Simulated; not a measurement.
# Na₂PdC₂: phonon dispersion

Na₂PdC₂, trigonal, space group P3̄m1 (No. 164), with a = 4.453 Å and c = 5.216 Å. Frequencies computed with PBEsol by density-functional perturbation theory on 3 × 3 × 2 wavevectors, at the computed lattice constants. The density of states is smoothed a little.

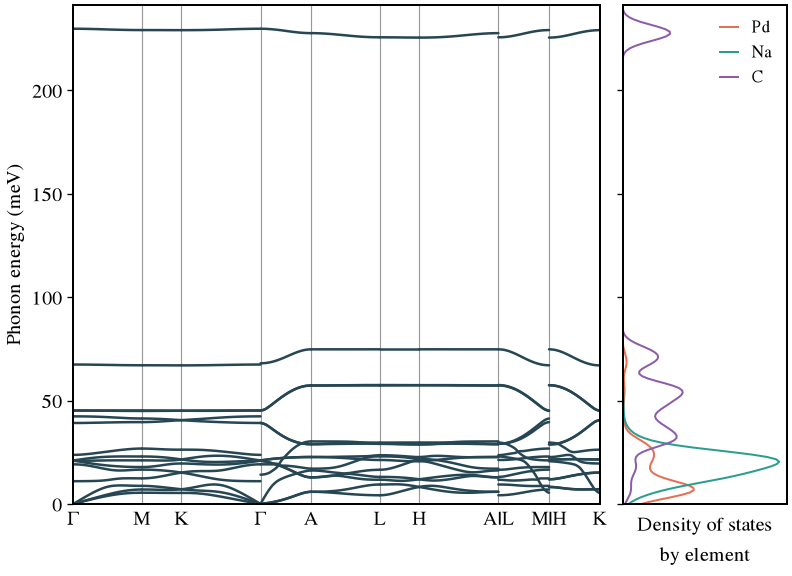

Between 74.8 and 225.5 meV there are no modes; this gap parts the highest branch from the rest. Along Γ–A, for example, the two lowest branches coincide: they are the transverse acoustic pair, which reaches 5.9 meV at A. At 300 K the thermal energy kT corresponds to 25.9 meV; the harmonic heat capacity then reaches 82 % of the classical 3R per mole of atoms. The zero-point energy comes to 62 meV per atom.

The run says nothing on whether this crystal structure is the stable one.

The run (DFPT phonons, PBEsol, Na2PdC2, 5 atoms, k-mesh 6×6×6, cutoff 420 eV, q-mesh 3×3×2) took 9.5 min on 2 threads of Intel Xeon Platinum 8488C (Sapphire Rapids), shared host.
